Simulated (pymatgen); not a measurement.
# One pattern, four candidates

The powder pattern below belongs to one of these crystals of the zinc blende type: CdTe (a = 6.48 Å), InP (a = 5.87 Å), GaSb (a = 6.10 Å) or GaAs (a = 5.65 Å). It was simulated for X-rays of 1 Å. Which one?

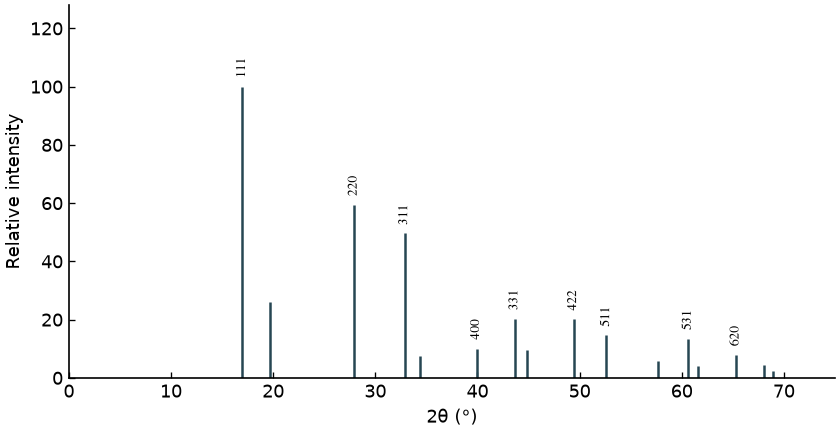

**Answer.** (311) stands at 2θ = 32.87°, so d = 1.0000 / (2 sin 16.435°) = 1.767 Å and a = d√11 = 5.86 Å. That is InP.

Cost of the run (pymatgen, X-ray powder pattern, InP): 1.4 s of wall time on 1 thread of Arm Neoverse V1, shared host.
